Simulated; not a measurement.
Dielectric-response calculation of BeSnP$_{2}$

BeSnP$_{2}$ (I-42d, 8 atoms in the cell), computed with DFT, r2SCAN, plane waves, PAW, no spin polarisation.

The structure derives from a Materials Project entry. The geometry comes from this level: r2SCAN. Figures and captions count atoms from 1; the log counts them from 0 in places.

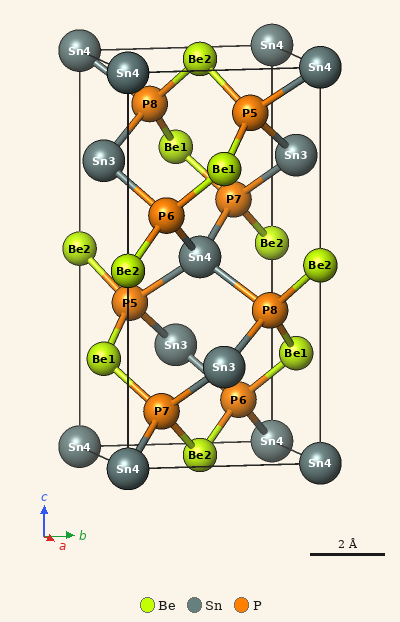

The input geometry (ball-and-stick view of the cell 2 times as large as that of the calculation, set on its symmetry axes, seen slightly off an axis; atoms are numbered from 1 in the order of the input). An atom can appear more than once, as a periodic image. Near neighbours in the periodic cell (some may lie outside the picture): Be has 4 P at 2.20 Å; Sn has 4 P at 2.52 Å; P has 2 Be at 2.20 Å and 2 Sn at 2.52 Å.

**Input file**
```yaml
crystal:
  lattice:
    - [-2.7043521703, 2.7043521703, 5.4354572403]
    - [2.7043521703, -2.7043521703, 5.4354572403]
    - [2.7043521703, 2.7043521703, -5.4354572403]
  atoms:
    - { symbol: Be, position: [0.25, 0.75, 0.5] }
    - { symbol: Be, position: [0.5, 0.5, 0.0] }
    - { symbol: Sn, position: [0.75, 0.25, 0.5] }
    - { symbol: Sn, position: [0.0, 0.0, 0.0] }
    - { symbol: P, position: [0.5735945616, 0.625, 0.4485945616] }
    - { symbol: P, position: [0.875, 0.4264054384, 0.0514054384] }
    - { symbol: P, position: [0.375, 0.8235945616, 0.9485945616] }
    - { symbol: P, position: [0.1764054384, 0.125, 0.5514054384] }
kpoints:
  mp_grid: { grid: [6, 6, 6] }
hamiltonian:
  xc: r2scan
scf:
  occupations: { method: fixed }
dielectric: {}
```

Hardware: 4 threads of Intel Xeon (Granite Rapids), 32 GiB of memory available, shared host.

Launched with:
```bash
dft run input.yaml --threads 4 --pin off --max-ram 5529MiB --backend cpu --events-out ev --progress --plain --runs-dir out
```

**Output**
```
Engine: dft, x86_64-unknown-linux-gnu
Pseudopotentials: kind: paw
Pseudopotential: Be, paw, valence charge 2, recommended cutoff 500 eV (meta_gga), Be.paw
Pseudopotential: Sn, paw, valence charge 14, recommended cutoff 500 eV (meta_gga), Sn.paw
Pseudopotential: P, paw, valence charge 5, recommended cutoff 500 eV (meta_gga), P.paw
Functional definition: r2SCAN
  parameter k0 = 0.174
  parameter k1 = 0.065
  parameter a1 = 4.9479
  exchange = r2scan_x(k0 = k0, k1 = k1, a1 = a1)
  correlation = r2scan_c
Crystal: 8 atoms, lattice volume = 159.009 Å³
Basis set: ecut = 500 eV, 4019 PW (Γ), exchange–correlation on 240×240×240 points (64 copies of the dense FFT grid, shifted against one another)
Bands: 34, of which v1, the nominal top of the filled ones, is band 26 counted from 1 (25 counted from 0)
Symmetry: 8 space group operations
k-points: 112 of 216 (irreducible under 1 space group operation, time reversal used)
Non-local potential: Be, projectors of the file, l = 0: 2, l = 1: 2, l = 2: 1
Non-local potential: Sn, projectors of the file, l = 0: 2, l = 1: 2, l = 2: 2, l = 3: 2
Non-local potential: P, projectors of the file, l = 0: 2, l = 1: 2, l = 2: 2
PAW form: soft (Blöchl's): semilocal exchange-correlation on the pseudo side does not see the compensation charge
PAW frozen core: Be, regenerated for the run's functional (the file was generated under x = pbe(κ = 0.804, μ = 0.2195149727645171), c = pbe(β = 0.06672455060314922))
PAW frozen core: Sn, regenerated for the run's functional (the file was generated under x = pbe(κ = 0.804, μ = 0.2195149727645171), c = pbe(β = 0.06672455060314922))
PAW frozen core: P, regenerated for the run's functional (the file was generated under x = pbe(κ = 0.804, μ = 0.2195149727645171), c = pbe(β = 0.06672455060314922))
PAW one-centre angular grid: Be, 302 points (default); XC on 255 of its mesh's 2635 points in the sphere
PAW one-centre angular grid: Sn, 590 points (default); XC on 249 of its mesh's 2787 points in the sphere
PAW one-centre angular grid: P, 302 points (default); XC on 160 Gauss nodes
Initial density: superposition of atomic densities (neutral atoms: chi_scale 0, normalization atom), corrected by the library's trained network
Initial wavefunctions: pseudopotential atomic-orbital guess
Functional: x = r2scan, c = r2scan; τ floored in thin density (d = 2e-4 eV/Å³)
SCF iter   1: F=—  HF=-15302.871343 eV  |F-HF|=—  |Δ(HF+E_count)|=         —  Δρ=4.41e-3  dr2=1.68e-2  dr2_τ=6.82e-2  ethr=1.77e-3  ⟨swp⟩=5.8  Hψ=16790  notcnv=0  defer=655
preconditioner: auto → Resta (q_TF=auto, 2.265 Å⁻¹)  ε∞=4.4  [insulator: Δε(μ)=1.168 eV  Ē_g=9.015 eV  n_scr=30 (ndim 8)  ℏωp=16.7 eV  f_vac=0.000  ε∞_Penn≈4.4]
SCF iter   2: F=—  HF=-15302.978345 eV  |F-HF|=—  |Δ(HF+E_count)|=   1.07e-1  Δρ=2.64e-3  dr2=8.25e-3  dr2_τ=1.12e-4  ethr=3.22e-5  ⟨swp⟩=3.0  Hψ=8725  notcnv=0  defer=672
SCF iter   3: F=—  HF=-15302.979527 eV  |F-HF|=—  |Δ(HF+E_count)|=   1.18e-3  Δρ=7.06e-4  dr2=6.20e-4  dr2_τ=2.36e-5  ethr=1.59e-5  ⟨swp⟩=2.5  Hψ=5022  notcnv=0  defer=672
SCF iter   4: F=—  HF=-15302.979466 eV  |F-HF|=—  |Δ(HF+E_count)|=   6.11e-5  Δρ=1.60e-4  dr2=6.02e-5  dr2_τ=3.46e-6  ethr=1.19e-6  ⟨swp⟩=2.9  Hψ=6631  notcnv=0  defer=672
SCF iter   5: F=—  HF=-15302.979476 eV  |F-HF|=—  |Δ(HF+E_count)|=   1.03e-5  Δρ=3.09e-5  dr2=1.62e-6  dr2_τ=9.24e-8  ethr=1.16e-7  ⟨swp⟩=3.0  Hψ=7339  notcnv=0  defer=671
SCF iter   6: F=—  HF=-15302.979461 eV  |F-HF|=—  |Δ(HF+E_count)|=   1.55e-5  Δρ=4.92e-6  dr2=6.66e-8  dr2_τ=9.09e-10  ethr=3.11e-9  ⟨swp⟩=2.0  Hψ=5346  notcnv=0  defer=671
SCF iter   7: F=—  HF=-15302.979461 eV  |F-HF|=—  |Δ(HF+E_count)|=   3.47e-8  Δρ=1.77e-6  dr2=3.94e-9  dr2_τ=1.87e-10  ethr=1.28e-10  ⟨swp⟩=2.2  Hψ=6599  notcnv=0  defer=671
SCF iter   8: F=—  HF=-15302.979461 eV  |F-HF|=—  |Δ(HF+E_count)|=  6.42e-10  Δρ=5.26e-7  dr2=6.35e-10  dr2_τ=9.64e-12  ethr=7.58e-12  ⟨swp⟩=2.1  Hψ=6586  notcnv=0  defer=671
SCF iter   9: F=-15302.979461 eV  HF=-15302.979461 eV  |F-HF|=3.27e-11  |Δ(HF+E_count)|=  1.82e-12  Δρ=1.12e-7  dr2=1.73e-11  dr2_τ=3.68e-13  ethr=1.00e-12  ⟨swp⟩=12.2  Hψ=23339  notcnv=0
SCF 1 converged in 9 iterations: F = -15302.979461 eV  dr2 = 1.73e-11
  greatest PAW one-centre occupation: 0.991 electrons in one spin orbital (limit 2), on the Sn atom at site 2 (counted from 0), in its partial waves of l = 2
NSCF: frozen V_eff on 4 k-points
DFPT response loops at Γ: preconditioner auto → Resta (q_TF=auto, 2.265 Å⁻¹)  ε∞=7.1 (no band partly filled); β = 1.00, the filter's whole step (`scf.mixing.beta` (0.50) is not read by the response loops at its default; to damp them type it under 1.00, their step now; it binds the ground state too); Broyden in place of MSR1
── the response to a field inside a basis, on 6×6×6 k-points: an SCF that follows is theirs, and a resumed run solves both again ──
Bands: 27, of which v1, the nominal top of the filled ones, is band 26 counted from 1 (25 counted from 0)
k-points: 28 of 216 (time reversal used)
Initial density: handed on by an earlier stage of this run
Initial wavefunctions: pseudopotential atomic-orbital guess (no wavefunctions were taken with the density)
Eigensolver: Dense (28 Hₖ)
SCF iter   1: F=—  HF=-15302.894185 eV  |F-HF|=—  |Δ(HF+E_count)|=         —  Δρ=1.74e-4  dr2=2.47e-5  dr2_τ=3.53e-6  ethr=1.00e-1
preconditioner: auto → Resta (q_TF=auto, 2.265 Å⁻¹)  ε∞=6.0  [insulator: Δε(μ)=1.314 eV  Ē_g=7.478 eV  n_scr=30 (ndim 8)  ℏωp=16.7 eV  f_vac=0.000  ε∞_Penn≈6.0]
SCF iter   2: F=—  HF=-15302.894212 eV  |F-HF|=—  |Δ(HF+E_count)|=   2.62e-5  Δρ=9.74e-5  dr2=8.18e-6  dr2_τ=5.18e-7  ethr=4.75e-8
SCF iter   3: F=—  HF=-15302.894221 eV  |F-HF|=—  |Δ(HF+E_count)|=   9.60e-6  Δρ=1.31e-5  dr2=3.52e-7  dr2_τ=8.04e-9  ethr=1.57e-8
SCF iter   4: F=-15302.894221 eV  HF=-15302.894221 eV  |F-HF|=2.82e-9  |Δ(HF+E_count)|=   9.81e-8  Δρ=3.00e-6  dr2=1.95e-8  dr2_τ=6.53e-10  ethr=6.76e-10
SCF 1 converged in 4 iterations: F = -15302.894221 eV  dr2 = 1.95e-8
  greatest PAW one-centre occupation: 0.991 electrons in one spin orbital (limit 2), on the Sn atom at site 3 (counted from 0), in its partial waves of l = 2
DFPT response loops at Γ: preconditioner auto → Resta (q_TF=auto, 2.265 Å⁻¹)  ε∞=6.8 (no band partly filled); β = 1.00, the filter's whole step (`scf.mixing.beta` (0.50) is not read by the response loops at its default; to damp them type it under 1.00, their step now; it binds the ground state too); Broyden in place of MSR1
SCF converged after 9 iterations
Free energy (F): -15302.979461 eV
Harris-Foulkes:  -15302.979461 eV  (|F-HF|=3.27e-11)
Internal energy: -15302.979461 eV  (E = F + TS)
E sigma→0 (E₀):  -15302.979461 eV
Fermi energy:    7.117300 eV
--- Per-component energies (eV) ---
  E_band       = -244.503313
  E_kinetic    = 692.581633
  E_local      = -2704.681502  (includes V_loc(G=0)·N_el)
  E_nonlocal   = 78.775370
  E_hartree    = 1473.080215
  E_xc         = -1017.991508
  E_vxc        = -509.916629  (∫ρ·V_xc dr)
  E_paw        = -10751.218404  (= ΣΔE_a)
  E_vpaw       = -773.665746  (= ΣTr[D̂ρ^β])
  E_aug_tail   = 0.000001  (compensation charges beyond the density's cutoff)
  E_vtau       = 26.243067  (kinetic-family band-sum trace: ∫τ·v_τ [+ j·A + Jᵃ·Aᵃ] dr)
  E_ewald      = -3074.608483
  E_core_change = 1.083217  (= ΣΔE_core)
  E_smearing   = -0.000000  (= −TS)
  E_closure    = 0.000000  (closes the sum)
  Σ components = -15302.979461   (vs F -15302.979461, Δ=0.00e0)
--- Band table (eV; the first three rows and the last of 112) ---
  k-point 0: bands = ["-15.1167", "-15.1167", "-15.1131", "-15.0848", "-15.0729", "-15.0729", "-15.0417", "-15.0334", "-15.0258", "-15.0187", "-5.9453", "-3.0798", "-2.8884", "-2.8884", "-0.6307", "0.6482", "2.1231", "3.1237", "3.1332", "3.3664", "3.3664", "4.2276", "4.2276", "7.0013", "7.1173", "7.1173", "8.5181", "8.5319", "9.2797", "10.7461", "10.7461", "10.8181", "12.1552", "12.1552"]
  k-point 1: bands = ["-15.1177", "-15.1155", "-15.1089", "-15.0877", "-15.0764", "-15.0746", "-15.0403", "-15.0308", "-15.0264", "-15.0187", "-5.7135", "-3.2633", "-3.1852", "-3.0004", "-0.4293", "0.6357", "1.9555", "3.0961", "3.0962", "3.3593", "4.3509", "4.3655", "4.4557", "5.5713", "6.3243", "7.0072", "8.7206", "9.8207", "10.1014", "10.6999", "10.9852", "11.4028", "11.6848", "12.2895"]
  k-point 2: bands = ["-15.1163", "-15.1128", "-15.1018", "-15.0937", "-15.0830", "-15.0794", "-15.0366", "-15.0285", "-15.0256", "-15.0192", "-5.0600", "-3.7657", "-3.6254", "-3.1609", "-0.3400", "0.2304", "1.7643", "2.6507", "3.5202", "4.5290", "4.6826", "4.8558", "5.0527", "5.3708", "5.4589", "6.5966", "9.1873", "9.6652", "10.5147", "11.0079", "11.3094", "11.5499", "11.8701", "12.2376"]
  k-point 111: bands = ["-15.1267", "-15.1267", "-15.0988", "-15.0988", "-15.0623", "-15.0623", "-15.0430", "-15.0430", "-15.0170", "-15.0170", "-4.9321", "-4.9321", "-2.9738", "-2.9738", "0.1856", "0.1856", "3.8958", "3.8958", "4.1323", "4.1323", "4.1674", "4.1674", "5.1116", "5.1116", "5.4217", "5.4217", "8.4659", "8.4659", "8.6855", "8.6855", "9.6164", "9.6164", "11.5635", "11.5635"]
--- Dielectric response (ions clamped): 3 representative field directions + reference, inside a basis on a mesh of 216 k-points (Σ response iterations 15) ---
  ε∞ (high-frequency dielectric tensor):
       10.010629     0.000000     0.000000
        0.000000    10.010629     0.000000
        0.000000     0.000000     9.435134
  Born effective charges Z* (e; rows j = field, columns β = displacement):
    site 0:
         1.12323    0.37208    0.00000
        -0.37208    1.12323    0.00000
         0.00000    0.00000    1.31657
    site 1:
         1.12323   -0.37208   -0.00000
         0.37208    1.12323    0.00000
        -0.00000    0.00000    1.31657
    site 2:
         2.44862   -0.47467   -0.00000
         0.47467    2.44862    0.00000
        -0.00000    0.00000    2.58334
    site 3:
         2.44862    0.47467    0.00000
        -0.47467    2.44862    0.00000
         0.00000    0.00000    2.58334
    site 4:
        -1.91378    0.00000    0.15033
         0.00000   -1.65807   -0.00000
         0.29312   -0.00000   -1.94996
    site 5:
        -1.65807    0.00000    0.00000
         0.00000   -1.91378   -0.15033
        -0.00000   -0.29312   -1.94996
    site 6:
        -1.65807    0.00000    0.00000
         0.00000   -1.91378    0.15033
        -0.00000    0.29312   -1.94996
    site 7:
        -1.91378   -0.00000   -0.15033
        -0.00000   -1.65807   -0.00000
        -0.29312   -0.00000   -1.94996
  Z* charge neutrality: 9.269e-3 e pre-enforcement
  solved inside a basis spanned on kpoints, on 6×6×6 k-points, its susceptibility summed on 10×10×12: ε∞ is read to err by 4.6e-2, Z* by 2.2e-2 e (field_mesh: kpoints solves on kpoints); Z* is corrected for what the basis lacks
```

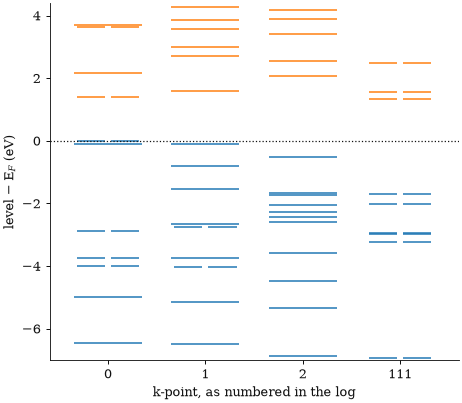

Kohn–Sham levels near the Fermi level (dotted) at the few k-points that the log prints; levels within 0.02 eV of each other stand side by side. Among these points the highest filled and lowest empty levels are 1.35 eV apart; the gap on the full mesh, 1.20 eV, has an edge at a point that isn't printed.

**Key numbers**

| quantity | value |
| --- | --- |
| outcome | converged |
| space group (tolerance 0.01 Å) | I-42d (122) |
| electrons treated | 52 |
| free energy | −15302.9795 eV |
| Fermi energy | 7.117 eV |
| gap on the k-point mesh | 1.20 eV |
| ε∞ (xx, yy, zz) | 10.01, 10.01, 9.44 |
| Born charges (mean of the diagonal) | Sn3, Sn4 (2.49 e); all 4 P atoms (−1.84 e); Be1, Be2 (1.19 e) |
| wall time | 3.1 min (CPU time 12 min) |
| peak memory | 4.8 GiB |
